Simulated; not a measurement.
# Molecular dynamics of CH4OSeSn

- system: CH4OSeSn, SMILES [Se]=C[O][SnH3]
- method: RKS BLYP/def2-SVP

The geometry comes from this level: PBE0-D4/def2-TZVP. Figures and captions count atoms from 1; the log counts them from 0 in places.

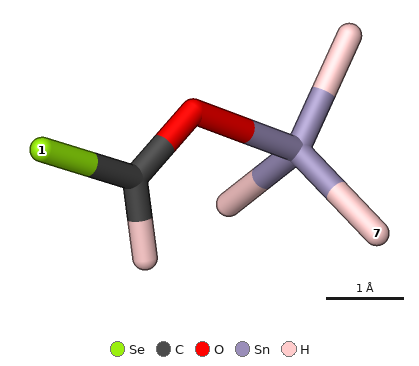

Fig. 1: The starting structure (stick view, seen at a tilt; atoms are numbered from 1 in the order of the input). Sticks mark near contacts.

**Input**
```yaml
crystal:
  periodic: [false, false, false]
  atoms:
    - {symbol: Se, position_ang: [-1.621309, 2.827603, -0.206602]}
    - {symbol: C, position_ang: [-0.597984, 1.391923, -0.309572]}
    - {symbol: O, position_ang: [-0.688850, 0.355649, 0.475831]}
    - {symbol: Sn, position_ang: [0.523416, -1.250274, 0.292562]}
    - {symbol: H, position_ang: [0.178844, 1.346164, -1.084595]}
    - {symbol: H, position_ang: [2.094893, -0.647519, 0.526459]}
    - {symbol: H, position_ang: [0.253028, -1.831166, -1.281318]}
    - {symbol: H, position_ang: [-0.049937, -2.249480, 1.531336]}
basis:
  gaussian: {orbitals: def2-SVP}
hamiltonian: {xc: {name: BLYP}}
md: {timestep: 2 fs, n_steps: 30, ensemble: nve, temperature: 300, initial_velocities: maxwell_boltzmann, seed: 730}
```

Hardware: 4 threads of Intel Xeon, 15 GiB of memory available, shared host.

Launched with:
```bash
dft run in.yaml --threads 4 --pin off --events-out ev --progress --plain --max-ram 10444MiB
```

**Output**
```
Functional definition: BLYP
  name "BLYP"
  cite "Becke, Phys. Rev. A 38, 3098 (1988) doi:10.1103/PhysRevA.38.3098"
  cite "Lee, Yang & Parr, Phys. Rev. B 37, 785 (1988) doi:10.1103/PhysRevB.37.785"
  parameter beta = 0.0042
  parameter a = 0.04918
  parameter b = 0.132
  parameter c = 0.2533
  parameter d = 0.349
  exchange = b88_x(beta = beta)
  correlation = lyp_c(a = a, b = b, c = c, d = d)
1170 factors; their error is unknown
mean field evaluation 1: about -74308.8879 eV, gradient 6.2e1 eV
mean field evaluation 2: about -74176.8158 eV, gradient 2.0e2 eV
mean field evaluation 4: about -74314.4854 eV, gradient 3.4e1 eV
mean field evaluation 8: about -74317.4051 eV, gradient 1.7e-1 eV
mean field evaluation 16: about -74317.2840 eV, gradient 3.4e-4 eV
mean field -74317.28398876 eV, -2731.1098125228 hartree, gradient 2.2e-5 eV, S^2 0.000000; 0 other end points of the search recorded, 0 dependent functions left out
the calculation of the forces begins
reference -74317.28435936 eV, -2731.1098261421 hartree; 37, 37 occupied and 69, 69 virtual orbitals, 1170 factors
md step     0: t =     0.00 fs  T =   300.0 K  F+E_penalty+E_count = -74317.28398876 eV  E_kin = 0.232668 eV  conserved = -74317.05132077 eV  (29 SCF iters)
these checks for a lower state are left out or cut short: starts, cluster_reference, orbital_swaps, neighbouring_geometries, increment
1170 factors; their error is unknown
mean field -74317.22731843 eV, -2731.1077299264 hartree, gradient 2.5e-5 eV, S^2 0.000000; 0 other end points of the search recorded, 0 dependent functions left out
the calculation of the forces begins
reference -74317.22769017 eV, -2731.1077435875 hartree; 37, 37 occupied and 69, 69 virtual orbitals, 1170 factors
md step     1: t =     2.00 fs  T =   235.2 K  F+E_penalty+E_count = -74317.22731843 eV  E_kin = 0.182407 eV  conserved = -74317.04491097 eV  (31 SCF iters)
[... from here on the SCF iterations and repeated set-up lines of each step are left out, up to the last step ...]
md step     2: t =     4.00 fs  T =   140.6 K  F+E_penalty+E_count = -74317.14883028 eV  E_kin = 0.109056 eV  conserved = -74317.03977431 eV  (31 SCF iters)
md step     3: t =     6.00 fs  T =   118.5 K  F+E_penalty+E_count = -74317.12959150 eV  E_kin = 0.091872 eV  conserved = -74317.03771908 eV  (32 SCF iters)
md step     4: t =     8.00 fs  T =   196.6 K  F+E_penalty+E_count = -74317.19596242 eV  E_kin = 0.152486 eV  conserved = -74317.04347675 eV  (32 SCF iters)
md step     5: t =    10.00 fs  T =   270.3 K  F+E_penalty+E_count = -74317.26029550 eV  E_kin = 0.209659 eV  conserved = -74317.05063695 eV  (30 SCF iters)
md step     6: t =    12.00 fs  T =   236.6 K  F+E_penalty+E_count = -74317.22837449 eV  E_kin = 0.183469 eV  conserved = -74317.04490511 eV  (31 SCF iters)
md step     7: t =    14.00 fs  T =   178.4 K  F+E_penalty+E_count = -74317.17784508 eV  E_kin = 0.138372 eV  conserved = -74317.03947271 eV  (29 SCF iters)
md step     8: t =    16.00 fs  T =   186.5 K  F+E_penalty+E_count = -74317.18742011 eV  E_kin = 0.144646 eV  conserved = -74317.04277394 eV  (30 SCF iters)
md step     9: t =    18.00 fs  T =   217.0 K  F+E_penalty+E_count = -74317.21418170 eV  E_kin = 0.168331 eV  conserved = -74317.04585086 eV  (32 SCF iters)
md step    10: t =    20.00 fs  T =   216.9 K  F+E_penalty+E_count = -74317.21216200 eV  E_kin = 0.168209 eV  conserved = -74317.04395331 eV  (31 SCF iters)
md step    11: t =    22.00 fs  T =   209.3 K  F+E_penalty+E_count = -74317.20261514 eV  E_kin = 0.162362 eV  conserved = -74317.04025345 eV  (31 SCF iters)
md step    12: t =    24.00 fs  T =   250.5 K  F+E_penalty+E_count = -74317.23658003 eV  E_kin = 0.194277 eV  conserved = -74317.04230307 eV  (32 SCF iters)
md step    13: t =    26.00 fs  T =   303.7 K  F+E_penalty+E_count = -74317.28303940 eV  E_kin = 0.235556 eV  conserved = -74317.04748302 eV  (31 SCF iters)
md step    14: t =    28.00 fs  T =   287.1 K  F+E_penalty+E_count = -74317.26903639 eV  E_kin = 0.222627 eV  conserved = -74317.04640912 eV  (30 SCF iters)
md step    15: t =    30.00 fs  T =   218.0 K  F+E_penalty+E_count = -74317.21140354 eV  E_kin = 0.169092 eV  conserved = -74317.04231204 eV  (32 SCF iters)
md step    16: t =    32.00 fs  T =   179.3 K  F+E_penalty+E_count = -74317.17748973 eV  E_kin = 0.139062 eV  conserved = -74317.03842812 eV  (31 SCF iters)
md step    17: t =    34.00 fs  T =   230.1 K  F+E_penalty+E_count = -74317.22115266 eV  E_kin = 0.178446 eV  conserved = -74317.04270705 eV  (30 SCF iters)
md step    18: t =    36.00 fs  T =   294.8 K  F+E_penalty+E_count = -74317.27857572 eV  E_kin = 0.228620 eV  conserved = -74317.04995552 eV  (29 SCF iters)
md step    19: t =    38.00 fs  T =   271.0 K  F+E_penalty+E_count = -74317.25415002 eV  E_kin = 0.210174 eV  conserved = -74317.04397629 eV  (31 SCF iters)
md step    20: t =    40.00 fs  T =   227.5 K  F+E_penalty+E_count = -74317.21684671 eV  E_kin = 0.176423 eV  conserved = -74317.04042360 eV  (31 SCF iters)
md step    21: t =    42.00 fs  T =   225.8 K  F+E_penalty+E_count = -74317.21870824 eV  E_kin = 0.175108 eV  conserved = -74317.04360021 eV  (32 SCF iters)
md step    22: t =    44.00 fs  T =   229.3 K  F+E_penalty+E_count = -74317.22068967 eV  E_kin = 0.177820 eV  conserved = -74317.04287002 eV  (31 SCF iters)
md step    23: t =    46.00 fs  T =   232.6 K  F+E_penalty+E_count = -74317.22486283 eV  E_kin = 0.180376 eV  conserved = -74317.04448708 eV  (32 SCF iters)
md step    24: t =    48.00 fs  T =   224.6 K  F+E_penalty+E_count = -74317.21707264 eV  E_kin = 0.174216 eV  conserved = -74317.04285673 eV  (31 SCF iters)
md step    25: t =    50.00 fs  T =   237.6 K  F+E_penalty+E_count = -74317.22392857 eV  E_kin = 0.184242 eV  conserved = -74317.03968626 eV  (31 SCF iters)
md step    26: t =    52.00 fs  T =   296.5 K  F+E_penalty+E_count = -74317.27844724 eV  E_kin = 0.229921 eV  conserved = -74317.04852632 eV  (33 SCF iters)
md step    27: t =    54.00 fs  T =   280.5 K  F+E_penalty+E_count = -74317.26658061 eV  E_kin = 0.217534 eV  conserved = -74317.04904651 eV  (31 SCF iters)
md step    28: t =    56.00 fs  T =   185.3 K  F+E_penalty+E_count = -74317.18338151 eV  E_kin = 0.143695 eV  conserved = -74317.03968678 eV  (31 SCF iters)
md step    29: t =    58.00 fs  T =   136.9 K  F+E_penalty+E_count = -74317.14737079 eV  E_kin = 0.106205 eV  conserved = -74317.04116552 eV  (32 SCF iters)
these checks for a lower state are left out or cut short: starts, cluster_reference, orbital_swaps, neighbouring_geometries, increment
1170 factors; their error is unknown
mean field -74317.15312988 eV, -2731.1050035473 hartree, gradient 8.2e-6 eV, S^2 0.000000; 0 other end points of the search recorded, 0 dependent functions left out
the calculation of the forces begins
reference -74317.15350730 eV, -2731.1050174174 hartree; 37, 37 occupied and 69, 69 virtual orbitals, 1170 factors
1170 factors; their error is unknown
mean field evaluation 256: about -74316.9006 eV, gradient 1.0e1 eV
mean field -74317.15312988 eV, -2731.1050035473 hartree, gradient 8.1e-6 eV, S^2 0.000000; 1 other end points of the search recorded, 0 dependent functions left out
the calculation of the forces begins
reference -74317.15350730 eV, -2731.1050174174 hartree; 37, 37 occupied and 69, 69 virtual orbitals, 1170 factors
md step    30: t =    60.00 fs  T =   143.7 K  F+E_penalty+E_count = -74317.15312988 eV  E_kin = 0.111484 eV  conserved = -74317.04164592 eV  (30 SCF iters)
```

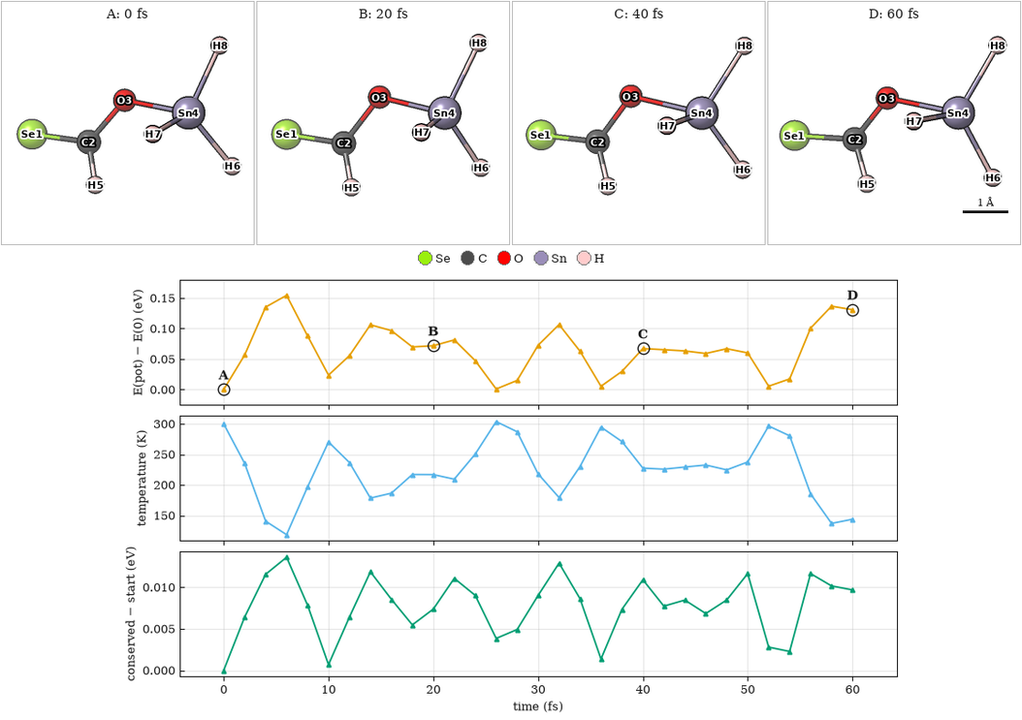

Fig. 2: Frames of the molecular dynamics (ball-and-stick, seen at a tilt) above the curves, on which the letters mark them. The trajectory kept here has 31 frames over 60 fs. The temperature starts at 300 K, ranges from 118 to 304 K and averages 226 K over the second half. The potential energy ends 0.131 eV above its first value. The conserved quantity stays within 0.014 eV. After an unweighted best fit of the last frame on the first, the root-mean-square displacement is 0.16 Å, and H5 has moved furthest (0.27 Å).

```
Total energy: -74317.15350730 eV, -2731.1050174174 hartree
Atom 0 at    -1.666534     2.945387    -0.218170 Å, force     0.612412    -1.310156     0.097886 eV/Å
Atom 1 at    -0.652911     1.389921    -0.267755 Å, force     0.708993     1.680544    -1.332076 eV/Å
Atom 2 at    -0.793184     0.298453     0.400646 Å, force    -0.628521    -0.892742     1.308389 eV/Å
Atom 3 at     0.572775    -1.318926     0.306151 Å, force    -0.758649    -0.481055    -0.465794 eV/Å
Atom 4 at     0.248405     1.331545    -0.967216 Å, force    -0.507610     0.536096     0.136905 eV/Å
Atom 5 at     2.177042    -0.673941     0.170641 Å, force    -0.056859    -0.026407     0.131623 eV/Å
Atom 6 at    -0.032073    -1.976255    -1.252633 Å, force     0.380498     0.070446     0.676393 eV/Å
Atom 7 at     0.124164    -2.274366     1.742039 Å, force     0.249735     0.423273    -0.553326 eV/Å
Dipole moment:     0.783623    -1.046728     0.057565 e Å
```

**Trajectory as extended XYZ (Å, eV, eV/Å), 12 of the 31 frames kept, from step=0 to step=30**
```
8
Properties=species:S:1:pos:R:3:forces:R:3 step=0 time_fs=0.0 energy=-74317.28399 temperature=300.0
Se   -1.6213    2.8276   -0.2066   -0.5711   0.7879   0.0667
C    -0.5980    1.3919   -0.3096    0.1133   0.3748  -0.3680
O    -0.6888    0.3556    0.4758   -0.7529  -0.0808   0.8333
Sn    0.5234   -1.2503    0.2926    0.5263  -0.7252  -0.0607
H     0.1788    1.3462   -1.0846    0.4594  -0.0385  -0.4506
H     2.0949   -0.6475    0.5265    0.3914   0.0979   0.0626
H     0.2530   -1.8312   -1.2813   -0.0424  -0.1813  -0.3635
H    -0.0499   -2.2495    1.5313   -0.1240  -0.2349   0.2803
8
Properties=species:S:1:pos:R:3:forces:R:3 step=3 time_fs=6.0 energy=-74317.12959 temperature=118.5
Se   -1.6238    2.8353   -0.2073   -0.2048   0.2685   0.0556
C    -0.6022    1.3698   -0.2875    0.9296   1.9045  -2.2718
O    -0.6837    0.3530    0.4668   -1.2064  -1.3021   1.8901
Sn    0.5247   -1.2522    0.2919    0.2146  -1.8780  -0.0374
H     0.2152    1.2990   -1.0854   -0.4398   0.2529   0.3025
H     2.0633   -0.5207    0.4924    0.2480  -0.0703   0.0787
H     0.3214   -1.9672   -1.3552    0.0349   0.3048   0.7588
H    -0.1158   -2.2653    1.6524    0.4238   0.5199  -0.7765
8
Properties=species:S:1:pos:R:3:forces:R:3 step=5 time_fs=10.0 energy=-74317.26030 temperature=270.3
Se   -1.6261    2.8413   -0.2076   -0.0759   0.1294   0.0189
C    -0.5941    1.3828   -0.3031    0.0235   0.4694  -0.4044
O    -0.6942    0.3373    0.4819   -0.9653   0.3320   0.4527
Sn    0.5259   -1.2564    0.2914    1.2960  -0.7228  -0.0251
H     0.2046    1.3080   -1.0741    0.0981   0.1547  -0.1769
H     2.1068   -0.4408    0.4866   -0.4860  -0.4896  -0.0244
H     0.3722   -2.0114   -1.2845   -0.0461   0.1482   0.2343
H    -0.0905   -2.1917    1.6071    0.1555  -0.0213  -0.0750
8
Properties=species:S:1:pos:R:3:forces:R:3 step=8 time_fs=16.0 energy=-74317.18742 temperature=186.5
Se   -1.6297    2.8507   -0.2081    0.0150   0.0856  -0.0476
C    -0.5844    1.4089   -0.3302   -0.1577  -1.0853   0.7930
O    -0.7257    0.3236    0.5085   -0.2188   1.8789  -1.3990
Sn    0.5309   -1.2638    0.2906    1.0089   0.3253   0.2645
H     0.2309    1.3531   -1.1138   -0.3402  -0.1056   0.4272
H     2.0503   -0.4523    0.4725    0.0734  -0.1881   0.0305
H     0.4290   -2.0624   -1.1716   -0.1858  -0.3162  -0.8165
H    -0.0358   -2.1315    1.5826   -0.1948  -0.5946   0.7480
8
Properties=species:S:1:pos:R:3:forces:R:3 step=11 time_fs=22.0 energy=-74317.20262 temperature=209.3
Se   -1.6333    2.8604   -0.2088    0.1386  -0.0187  -0.1105
C    -0.5847    1.4088   -0.3322   -1.1825  -0.4867   1.4398
O    -0.7621    0.3465    0.5080    0.3719   0.9368  -1.3050
Sn    0.5383   -1.2711    0.2904   -0.6730  -1.2590   0.5128
H     0.2131    1.3632   -1.0821    0.4505  -0.2116  -0.3094
H     2.0332   -0.5194    0.4699    0.6650   0.2083   0.0687
H     0.4288   -2.1759   -1.2498   -0.1119   0.4057   0.5049
H    -0.0163   -2.2206    1.7300    0.3414   0.4253  -0.8012
8
Properties=species:S:1:pos:R:3:forces:R:3 step=14 time_fs=28.0 energy=-74317.26904 temperature=287.1
Se   -1.6363    2.8702   -0.2099    0.0678   0.0985  -0.1278
C    -0.6082    1.3965   -0.3043    0.3900   1.1200  -1.0502
O    -0.7919    0.3872    0.4821    0.2312  -1.5270   0.5154
Sn    0.5447   -1.2814    0.2918    0.6938   0.2599   0.1648
H     0.2452    1.3159   -1.0626   -0.5332   0.1391   0.4139
H     2.1773   -0.5462    0.4828   -0.6752  -0.2975  -0.1316
H     0.3882   -2.1775   -1.2068   -0.0966   0.2545   0.1486
H     0.0942   -2.2042    1.6685   -0.0778  -0.0474   0.0670
8
Properties=species:S:1:pos:R:3:forces:R:3 step=16 time_fs=32.0 energy=-74317.17749 temperature=179.3
Se   -1.6381    2.8769   -0.2109   -0.1112   0.3417  -0.1095
C    -0.6234    1.4028   -0.2951    0.2008   1.5110  -1.0785
O    -0.8085    0.3999    0.4680    0.0485  -2.4915   1.3411
Sn    0.5497   -1.2881    0.2930    0.7637   1.3281   0.1194
H     0.2166    1.3003   -1.0131    0.1911   0.2904  -0.3501
H     2.1787   -0.6081    0.4711   -0.4799  -0.1153  -0.1318
H     0.3421   -2.1252   -1.1393   -0.2054  -0.2584  -0.7784
H     0.1652   -2.1880    1.6145   -0.4076  -0.6060   0.9878
8
Properties=species:S:1:pos:R:3:forces:R:3 step=19 time_fs=38.0 energy=-74317.25415 temperature=271.0
Se   -1.6414    2.8884   -0.2129   -0.5279   0.8226  -0.0104
C    -0.6409    1.4404   -0.3027    0.8901  -0.9010  -0.2805
O    -0.8314    0.3788    0.4674    0.5636  -0.6466  -0.0500
Sn    0.5582   -1.2957    0.2954   -1.4292  -0.4442   0.4533
H     0.2257    1.3551   -1.0329   -0.3957   0.1697   0.2591
H     2.1090   -0.7061    0.4223    0.8795   0.4572  -0.0085
H     0.2194   -2.1022   -1.2199    0.0076   0.1485   0.2053
H     0.1783   -2.2831    1.7318    0.0119   0.3938  -0.5683
8
Properties=species:S:1:pos:R:3:forces:R:3 step=22 time_fs=44.0 energy=-74317.22069 temperature=229.3
Se   -1.6469    2.9033   -0.2149   -0.5438   0.6162   0.1056
C    -0.6406    1.4575   -0.3144   -0.4597  -1.6406   1.3152
O    -0.8423    0.3422    0.4669    1.0202   0.8213  -1.0834
Sn    0.5636   -1.3039    0.2990   -0.3756   0.1852  -0.1473
H     0.1839    1.4525   -1.0322    0.5845  -0.3333  -0.3236
H     2.2328   -0.6908    0.3622   -0.5194  -0.1200  -0.0716
H     0.0992   -2.0456   -1.2614    0.2534   0.2146   0.5742
H     0.1819   -2.2819    1.7144    0.0404   0.2566  -0.3691
8
Properties=species:S:1:pos:R:3:forces:R:3 step=25 time_fs=50.0 energy=-74317.22393 temperature=237.6
Se   -1.6546    2.9207   -0.2165   -0.0164  -0.2642   0.1023
C    -0.6434    1.4308   -0.2991    0.2556  -0.4239   0.0496
O    -0.8323    0.3211    0.4453    0.7262   0.6941  -0.6172
Sn    0.5678   -1.3113    0.3021    0.3747   1.4397  -0.3661
H     0.2219    1.4511   -1.0454   -0.4796  -0.3318   0.5907
H     2.2284   -0.6964    0.2829   -0.4978  -0.1178   0.0223
H     0.0476   -1.9360   -1.1565   -0.1041  -0.4215  -0.7266
H     0.1853   -2.2232    1.6183   -0.2586  -0.5748   0.9451
8
Properties=species:S:1:pos:R:3:forces:R:3 step=27 time_fs=54.0 energy=-74317.26658 temperature=280.5
Se   -1.6600    2.9319   -0.2173    0.3701  -0.8546   0.0742
C    -0.6449    1.4038   -0.2837   -0.3740   0.9622  -0.1213
O    -0.8165    0.3154    0.4228    0.0779  -0.3381   0.4966
Sn    0.5709   -1.3142    0.3036   -1.2099  -0.0317   0.2211
H     0.2084    1.3874   -0.9866    0.2866   0.0717  -0.2710
H     2.1297   -0.7229    0.2314    0.7655   0.3465   0.0554
H     0.0075   -1.9231   -1.1797    0.0052  -0.3202  -0.3028
H     0.1489   -2.2669    1.6924    0.0785   0.1641  -0.1523
8
Properties=species:S:1:pos:R:3:forces:R:3 step=30 time_fs=60.0 energy=-74317.15313 temperature=143.7
Se   -1.6665    2.9454   -0.2182    0.6124  -1.3102   0.0979
C    -0.6529    1.3899   -0.2678    0.7090   1.6805  -1.3321
O    -0.7932    0.2985    0.4006   -0.6285  -0.8927   1.3084
Sn    0.5728   -1.3189    0.3062   -0.7586  -0.4811  -0.4658
H     0.2484    1.3315   -0.9672   -0.5076   0.5361   0.1369
H     2.1770   -0.6739    0.1706   -0.0569  -0.0264   0.1316
H    -0.0321   -1.9763   -1.2526    0.3805   0.0704   0.6764
H     0.1242   -2.2744    1.7420    0.2497   0.4233  -0.5533
```

**Results in brief**

| quantity | value |
| --- | --- |
| outcome | finished |
| mean temperature over the second half | 226 K |
| trajectory | 30 steps, 60 fs |
| ensemble | nve |
| temperature in the input | 300 K |
| time step | 2 fs |
| potential energy (last step) | −74317.1535 eV |
| SCF solution under orbital rotations (last step) | stable |
| largest force (length of the vector) (last step) | 2.259 eV/Å |
| dipole moment (last step) | 6.29 D |
| wall time | 17 s (CPU time 60 s) |
| peak memory | 0.41 GiB |

**Remarks**

So short a trajectory is not equilibrated.
